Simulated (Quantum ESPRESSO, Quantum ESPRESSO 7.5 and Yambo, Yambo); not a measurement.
## Quasiparticle gap of PbS (Galena) in Yambo

How does a plane-wave GW calculation on PbS (Galena) run from the first input to the gap?

Main program and level: Quantum ESPRESSO 7.5 and Yambo 5.3.0; PBE and many-body steps on it, plane waves.

The database entry behind the starting cell differs from later determinations by our own check (about 0.1 % short), so it need not match the best structure at ambient conditions.

### 1. The starting structure

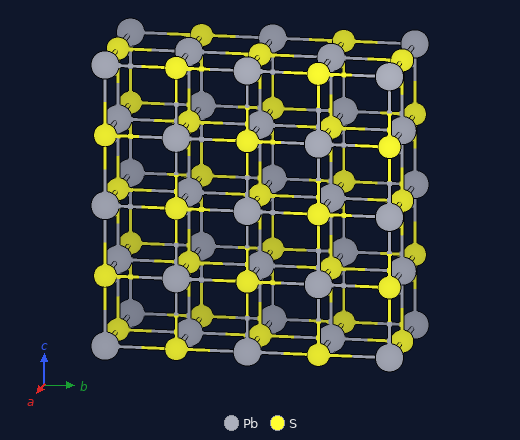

The starting structure, seen slightly off an axis (lead light grey, sulfur yellow). 1×2×2 cells are drawn. This picture shows the conventional cell, with its axes. Some periodic images of atoms are drawn too.

The cell and positions come from the Crystallography Open Database and are kept as given unless a step says otherwise. Spin-orbit coupling is left out unless a step names it.

### 2. Ground state

This step: Quantum ESPRESSO 7.5; DFT, PBE, plane waves, norm-conserving pseudopotentials.

The ground-state density comes first.

pw.in

```
&control
  calculation = 'scf'
  prefix = 'x'
  outdir = 'o'
  pseudo_dir = 'pseudo'
/
&system
  ibrav = 0
  nat = 2
  ntyp = 2
  ecutwfc = 76.0
  nbnd = 19
  force_symmorphic = .true.
/
&electrons
  conv_thr = 1e-10
  electron_maxstep = 80
  mixing_beta = 0.5
/
ATOMIC_SPECIES
  Pb 207.2 Pb.upf
  S 32.06 S.upf
CELL_PARAMETERS angstrom
  0.0000000000 2.9657500000 2.9657500000
  2.9657500000 -0.0000000000 2.9657500000
  2.9657500000 2.9657500000 0.0000000000
ATOMIC_POSITIONS crystal
  Pb 0.0000000000 0.0000000000 0.0000000000
  S 0.5000000000 0.5000000000 0.5000000000
K_POINTS automatic
  6 6 6 0 0 0
```

Started as:

```console
> OMP_NUM_THREADS=1 mpirun -n 4 pw.x -nk 4 -in pw.in > pw.out
```

What it wrote:

```text
Program PWSCF v.7.5 starts

     This program is part of the open-source Quantum ESPRESSO suite
     for quantum simulation of materials; please cite
         "P. Giannozzi et al., J. Phys.:Condens. Matter 21 395502 (2009);
         "P. Giannozzi et al., J. Phys.:Condens. Matter 29 465901 (2017);
         "P. Giannozzi et al., J. Chem. Phys. 152 154105 (2020);
     in publications or presentations arising from this work. More details at
     Message from routine setup:
     using ibrav=0 with symmetry is DISCOURAGED, use correct ibrav instead

     G-vector sticks info

     bravais-lattice index     =            0
     lattice parameter (alat)  =       7.9259  a.u.
     unit-cell volume          =     352.0710 (a.u.)^3
     number of atoms/cell      =            2
     number of atomic types    =            2
     number of electrons       =        28.00
     number of Kohn-Sham states=           19
     kinetic-energy cutoff     =      76.0000  Ry
     charge density cutoff     =     304.0000  Ry
     scf convergence threshold =      1.0E-10
     mixing beta               =       0.5000
     number of iterations used =            8  plain     mixing
     Exchange-correlation= PBE
                           (   1   4   3   4   0   0   0)

     celldm(1)=   7.925897  celldm(2)=   0.000000  celldm(3)=   0.000000
     celldm(4)=   0.000000  celldm(5)=   0.000000  celldm(6)=   0.000000

     crystal axes: (cart. coord. in units of alat)
               a(1) = (   0.000000   0.707107   0.707107 )
               a(2) = (   0.707107  -0.000000   0.707107 )
               a(3) = (   0.707107   0.707107   0.000000 )

     reciprocal axes: (cart. coord. in units 2 pi/alat)
               b(1) = ( -0.707107  0.707107  0.707107 )
               b(2) = (  0.707107 -0.707107  0.707107 )
               b(3) = (  0.707107  0.707107 -0.707107 )
     Pseudo is Norm-conserving + core correction, Zval = 22.0
     Generated using ONCVPSP code by D. R. Hamann
     Using radial grid of 1692 points,  7 beta functions with:
     Pseudo is Norm-conserving + core correction, Zval =  6.0
     Generated using ONCVPSP code by D. R. Hamann
     Using radial grid of 1146 points,  6 beta functions with:
     Pb               22.00   207.20000     Pb( 1.00)
     S                 6.00    32.06000     S ( 1.00)

     48 Sym. Ops., with inversion, found

   Cartesian axes

     site n.     atom                  positions (alat units)
         1        Pb     tau(   1) = (   0.0000000   0.0000000   0.0000000  )
         2        S      tau(   2) = (   0.7071068   0.7071068   0.7071068  )

     number of k points=    16
                       cart. coord. in units 2pi/alat
        k(    1) = (   0.0000000   0.0000000   0.0000000), wk =   0.0092593
        k(    2) = (   0.1178511   0.1178511  -0.1178511), wk =   0.0740741
        k(    3) = (   0.2357023   0.2357023  -0.2357023), wk =   0.0740741
        k(    4) = (  -0.3535534  -0.3535534   0.3535534), wk =   0.0370370
        k(    5) = (   0.2357023   0.0000000  -0.0000000), wk =   0.0555556
        k(    6) = (   0.3535534   0.1178511  -0.1178511), wk =   0.2222222
        k(    7) = (  -0.2357023  -0.4714045   0.4714045), wk =   0.2222222
        k(    8) = (  -0.1178511  -0.3535534   0.3535534), wk =   0.2222222
        k(    9) = (   0.0000000  -0.2357023   0.2357023), wk =   0.1111111
        k(   10) = (   0.4714045   0.0000000  -0.0000000), wk =   0.0555556
     [... 4 further rows ...]
        k(   15) = (  -0.1178511  -0.3535534   0.5892557), wk =   0.2222222
        k(   16) = (  -0.7071068   0.2357023   0.0000000), wk =   0.1111111

     Dense  grid:    31283 G-vectors     FFT dimensions: (  45,  45,  45)

     Initial potential from superposition of free atoms

     starting charge      27.9978, renormalised to      28.0000
     Starting wfcs are   17 randomized atomic wfcs +    2 random wfcs

     per-process dynamical memory:    28.6 Mb

     Self-consistent Calculation

     iteration #  1     ecut=    76.00 Ry     beta= 0.50

     Threshold (ethr) on eigenvalues was too large:
     Diagonalizing with lowered threshold

     total energy              =    -441.68971311 Ry
     estimated scf accuracy    <       0.12693925 Ry

     iteration #  2     ecut=    76.00 Ry     beta= 0.50

     total energy              =    -441.72421095 Ry
     estimated scf accuracy    <       0.01814854 Ry

     iteration #  3     ecut=    76.00 Ry     beta= 0.50

     total energy              =    -441.72772253 Ry
     estimated scf accuracy    <       0.00100071 Ry

     iteration #  4     ecut=    76.00 Ry     beta= 0.50

     total energy              =    -441.72778931 Ry
     estimated scf accuracy    <       0.00002125 Ry

     iteration #  5     ecut=    76.00 Ry     beta= 0.50

     total energy              =    -441.72779597 Ry
     estimated scf accuracy    <       0.00000316 Ry

     iteration #  6     ecut=    76.00 Ry     beta= 0.50

     total energy              =    -441.72779615 Ry
     estimated scf accuracy    <       0.00000080 Ry

     iteration #  7     ecut=    76.00 Ry     beta= 0.50

     total energy              =    -441.72779626 Ry
     estimated scf accuracy    <       0.00000005 Ry

     iteration #  8     ecut=    76.00 Ry     beta= 0.50

     total energy              =    -441.72779627 Ry
     estimated scf accuracy    <          1.8E-09 Ry

     iteration #  9     ecut=    76.00 Ry     beta= 0.50

     total energy              =    -441.72779627 Ry
     estimated scf accuracy    <          1.7E-10 Ry

     iteration # 10     ecut=    76.00 Ry     beta= 0.50

     End of self-consistent calculation

          k = 0.0000 0.0000 0.0000 (  3839 PWs)   bands (ev):

  -129.8088 -71.4990 -71.4990 -71.4990  -6.9200  -6.9200  -6.9200  -6.9039
    -6.9039  -3.6873   3.8699   7.7371   7.7371   7.7371  15.1248  15.1248
    15.1248  16.6175  16.6175

          k = 0.1179 0.1179-0.1179 (  3906 PWs)   bands (ev):

  -129.8090 -71.4990 -71.4990 -71.4990  -6.9188  -6.9177  -6.9177  -6.9025
    -6.9025  -3.4540   3.1215   7.8106   7.8106   8.2868  13.3255  13.9257
    13.9257  16.5825  17.2199

          k = 0.2357 0.2357-0.2357 (  3897 PWs)   bands (ev):

  -129.8090 -71.4991 -71.4990 -71.4990  -6.9304  -6.9304  -6.9173  -6.8823
    -6.8823  -2.8625   1.7807   8.0004   8.0004   9.1754  11.3839  12.4669
    12.4669  17.2781  18.6083

          k =-0.3536-0.3536 0.3536 (  3906 PWs)   bands (ev):

     [... further k-points ...]

     highest occupied, lowest unoccupied level (ev):     9.9081   10.2763

!    total energy              =    -441.72779627 Ry
     estimated scf accuracy    <          3.9E-11 Ry

     The total energy is the sum of the following terms:
     one-electron contribution =    -258.46292380 Ry
     hartree contribution      =     129.44472288 Ry
     xc contribution           =     -74.34407730 Ry
     ewald contribution        =    -238.36551806 Ry

     convergence has been achieved in  10 iterations

     XML data file, charge density, pseudopotentials, collected wavefunctions

=------------------------------------------------------------------------------=
   JOB DONE.
=------------------------------------------------------------------------------=
```

Run time: 5.7 s. Hardware: 4 MPI ranks of Arm Neoverse V2, shared host; peak memory 0.27 GiB.

This step gave:

* total energy: -6010.0128 eV
* gap: 0.3682 eV
* k of the valence top: 0, 0, -0.5
* k of the conduction bottom: 0, 0, -0.5
* least direct gap: 0.3682 eV

The gap is direct, at (0.000, 0.000, -0.500).

### 3. Bands along the symmetry lines

Levels along a band path, at the cheap level, show where the edges lie and whether the meshes to come will hold them.

pw.in

```
&control
  calculation = 'bands'
  prefix = 'x'
  outdir = 'o'
  pseudo_dir = 'pseudo'
/
&system
  ibrav = 0
  nat = 2
  ntyp = 2
  ecutwfc = 76.0
  nbnd = 20
  force_symmorphic = .true.
/
&electrons
  conv_thr = 1e-9
  electron_maxstep = 80
  diago_full_acc = .true.
  diago_thr_init = 5e-6
/
ATOMIC_SPECIES
  Pb 207.2 Pb.upf
  S 32.06 S.upf
CELL_PARAMETERS angstrom
  0.0000000000 2.9657500000 2.9657500000
  2.9657500000 -0.0000000000 2.9657500000
  2.9657500000 2.9657500000 0.0000000000
ATOMIC_POSITIONS crystal
  Pb 0.0000000000 0.0000000000 0.0000000000
  S 0.5000000000 0.5000000000 0.5000000000
K_POINTS crystal
  50
  0.00000000 0.00000000 0.00000000 1
  0.06250000 0.00000000 0.06250000 1
  0.12500000 0.00000000 0.12500000 1
  0.18750000 0.00000000 0.18750000 1
  0.25000000 0.00000000 0.25000000 1
  0.31250000 0.00000000 0.31250000 1
  0.37500000 0.00000000 0.37500000 1
  0.43750000 0.00000000 0.43750000 1
  0.50000000 0.00000000 0.50000000 1
  0.51562500 0.03125000 0.51562500 1
  0.53125000 0.06250000 0.53125000 1
  0.54687500 0.09375000 0.54687500 1
  0.56250000 0.12500000 0.56250000 1
  0.57812500 0.15625000 0.57812500 1
  0.59375000 0.18750000 0.59375000 1
  0.60937500 0.21875000 0.60937500 1
  0.62500000 0.25000000 0.62500000 1
  0.37500000 0.37500000 0.75000000 1
  0.32812500 0.32812500 0.65625000 1
  0.28125000 0.28125000 0.56250000 1
  0.23437500 0.23437500 0.46875000 1
  0.18750000 0.18750000 0.37500000 1
  0.14062500 0.14062500 0.28125000 1
  0.09375000 0.09375000 0.18750000 1
  0.04687500 0.04687500 0.09375000 1
  0.00000000 0.00000000 0.00000000 1
  0.06250000 0.06250000 0.06250000 1
  0.12500000 0.12500000 0.12500000 1
  0.18750000 0.18750000 0.18750000 1
  0.25000000 0.25000000 0.25000000 1
  0.31250000 0.31250000 0.31250000 1
  0.37500000 0.37500000 0.37500000 1
  0.43750000 0.43750000 0.43750000 1
  0.50000000 0.50000000 0.50000000 1
  0.50000000 0.46875000 0.53125000 1
  0.50000000 0.43750000 0.56250000 1
  0.50000000 0.40625000 0.59375000 1
  0.50000000 0.37500000 0.62500000 1
  0.50000000 0.34375000 0.65625000 1
  0.50000000 0.31250000 0.68750000 1
  0.50000000 0.28125000 0.71875000 1
  0.50000000 0.25000000 0.75000000 1
  0.50000000 0.21875000 0.71875000 1
  0.50000000 0.18750000 0.68750000 1
  0.50000000 0.15625000 0.65625000 1
  0.50000000 0.12500000 0.62500000 1
  0.50000000 0.09375000 0.59375000 1
  0.50000000 0.06250000 0.56250000 1
  0.50000000 0.03125000 0.53125000 1
  0.50000000 0.00000000 0.50000000 1
```

What it wrote:

```text
[banner, memory and clock lines left out]
Program PWSCF v.7.5 starts

     Atomic positions and unit cell read from directory:
     o/x.save/

     Message from routine setup:
     using ibrav=0 with symmetry is DISCOURAGED, use correct ibrav instead

     G-vector sticks info

     bravais-lattice index     =            0
     lattice parameter (alat)  =       7.9259  a.u.
     unit-cell volume          =     352.0710 (a.u.)^3
     number of atoms/cell      =            2
     number of atomic types    =            2
     number of electrons       =        28.00
     number of Kohn-Sham states=           20
     kinetic-energy cutoff     =      76.0000  Ry
     charge density cutoff     =     304.0000  Ry
     Exchange-correlation= PBE
                           (   1   4   3   4   0   0   0)

     celldm(1)=   7.925897  celldm(2)=   0.000000  celldm(3)=   0.000000
     celldm(4)=   0.000000  celldm(5)=   0.000000  celldm(6)=   0.000000

     crystal axes: (cart. coord. in units of alat)
               a(1) = (   0.000000   0.707107   0.707107 )
               a(2) = (   0.707107  -0.000000   0.707107 )
               a(3) = (   0.707107   0.707107   0.000000 )

     reciprocal axes: (cart. coord. in units 2 pi/alat)
               b(1) = ( -0.707107  0.707107  0.707107 )
               b(2) = (  0.707107 -0.707107  0.707107 )
               b(3) = (  0.707107  0.707107 -0.707107 )
     Pseudo is Norm-conserving + core correction, Zval = 22.0
     Generated using ONCVPSP code by D. R. Hamann
     Using radial grid of 1692 points,  7 beta functions with:
     Pseudo is Norm-conserving + core correction, Zval =  6.0
     Generated using ONCVPSP code by D. R. Hamann
     Using radial grid of 1146 points,  6 beta functions with:
     Pb               22.00   207.20000     Pb( 1.00)
     S                 6.00    32.06000     S ( 1.00)

     48 Sym. Ops., with inversion, found

   Cartesian axes

     site n.     atom                  positions (alat units)
         1        Pb     tau(   1) = (   0.0000000   0.0000000   0.0000000  )
         2        S      tau(   2) = (   0.7071068   0.7071068   0.7071068  )

     number of k points=    50
                       cart. coord. in units 2pi/alat
        k(    1) = (   0.0000000   0.0000000   0.0000000), wk =   0.0400000
        k(    2) = (   0.0000000   0.0883883   0.0000000), wk =   0.0400000
        k(    3) = (   0.0000000   0.1767767   0.0000000), wk =   0.0400000
[...]
[... 38 further rows ...]
        k(   49) = (   0.0441942   0.7071068   0.0000000), wk =   0.0400000
        k(   50) = (   0.0000000   0.7071068   0.0000000), wk =   0.0400000

     Dense  grid:    31283 G-vectors     FFT dimensions: (  45,  45,  45)

     The potential is recalculated from file :
     o/x.save/charge-density

     Starting wfcs are   17 randomized atomic wfcs +    3 random wfcs

     Band Structure Calculation

     End of band structure calculation

          k = 0.0000 0.0000 0.0000 (  3839 PWs)   bands (ev):

  -129.8090 -71.4991 -71.4991 -71.4991  -6.9201  -6.9201  -6.9201  -6.9040
    -6.9040  -3.6873   3.8699   7.7371   7.7371   7.7371  15.1248  15.1248
    15.1248  16.6175  16.6175  16.6175

          k = 0.0000 0.0884 0.0000 (  3895 PWs)   bands (ev):

  -129.8091 -71.4991 -71.4991 -71.4991  -6.9210  -6.9179  -6.9179  -6.9068
[...]
14.9810  16.2937  16.9674  16.9675

          k = 0.0000 0.1768 0.0000 (  3911 PWs)   bands (ev):

[...]
14.7880  15.7041  17.7622  17.7622

          k =-0.0000 0.2652 0.0000 (  3931 PWs)   bands (ev):

[...]
k = 0.0000 0.4419-0.0000 (  3956 PWs)   bands (ev):

[...]
k =-0.0000 0.5303 0.0000 (  3960 PWs)   bands (ev):

[...]
k = 0.0000 0.6187-0.0000 (  3952 PWs)   bands (ev):

[...]
k = 0.4640 0.4640-0.0000 (  3945 PWs)   bands (ev):

[...]
k = 0.3315 0.3315-0.0000 (  3931 PWs)   bands (ev):

[...]
k = 0.3094 0.7071-0.0000 (  3948 PWs)   bands (ev):

[...]
k = 0.2210 0.7071-0.0000 (  3946 PWs)   bands (ev):

[...]
k = 0.1768 0.7071-0.0000 (  3946 PWs)   bands (ev):

[...]
k = 0.0442 0.7071 0.0000 (  3950 PWs)   bands (ev):

[...]
15.4646  15.6381  21.0284  21.8408

          k = 0.0000 0.7071 0.0000 (  3940 PWs)   bands (ev):

  -129.8092 -71.4992 -71.4992 -71.4992  -7.0583  -6.9454  -6.8783  -6.8593
    -6.8593  -2.0170   2.7069   4.7152   6.4692   6.4692  13.7698  15.4837
    15.5933  15.5933  20.9544  22.0076

     XML data file, pseudopotentials, collected wavefunctions
```

Run time: 5 s. Hardware: 4 MPI ranks; peak memory 0.23 GiB.

This step gave:

```yaml
gap: 0.3682 eV
k_of_the_valence_top: 0.5, 0.5, 0.5
k_of_the_conduction_bottom: 0.5, 0.5, 0.5
least_direct_gap: 0.3682 eV
```

The gap is 0.368 eV, as in the run before at this level.

Electronic bands along the path, in eV, zero at the top of the highest filled band:

| point | band 11 | band 12 | band 13 | band 14 | band 15 | band 16 | band 17 | band 18 |
| --- | --- | --- | --- | --- | --- | --- | --- | --- |
| Γ | -6.04 | -2.17 | -2.17 | -2.17 | 5.22 | 5.22 | 5.22 | 6.71 |
| X | -7.20 | -5.19 | -3.44 | -3.44 | 3.86 | 5.58 | 5.69 | 5.69 |
| U | -7.98 | -4.77 | -2.94 | -2.48 | 3.33 | 4.13 | 5.05 | 6.22 |
| jump to K | -7.98 | -4.77 | -2.94 | -2.48 | 3.33 | 4.13 | 5.05 | 6.22 |
| Γ | -6.04 | -2.17 | -2.17 | -2.17 | 5.22 | 5.22 | 5.22 | 6.71 |
| L | -8.85 | -1.78 | -1.78 | 0.00 | 0.37 | 1.96 | 1.96 | 8.67 |
| W | -7.95 | -4.42 | -4.42 | -1.03 | 2.19 | 4.66 | 4.66 | 8.16 |
| X | -7.20 | -5.19 | -3.44 | -3.44 | 3.86 | 5.58 | 5.69 | 5.69 |

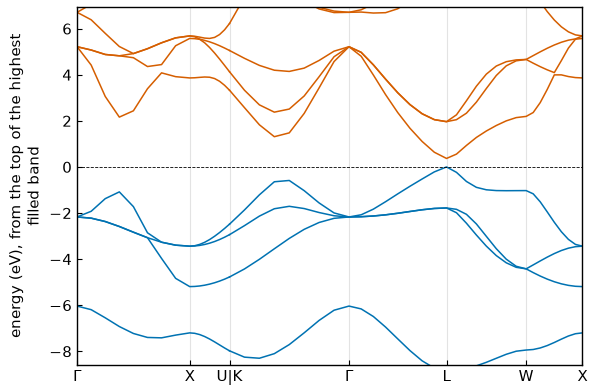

Electronic bands along the path; lines of filled and empty bands in two colours.

[end of part 1 of 3]

[Paths, hosts, dates, memory and timing lines, banners, echoed tables and standing remarks are left out of the program output.]

[Logs are printed without paths, hosts, clocks, repeated set-up lines and the standing remarks that a program may print on its own settings, such as how far it seeks lower states.]

[Runs of the session that timed out or met a known fault of the program may be left out.]

[Hosts, paths, dates, database ids (printed as entryN), source tags and the programs' standing remarks are cut or masked in the printed files.]
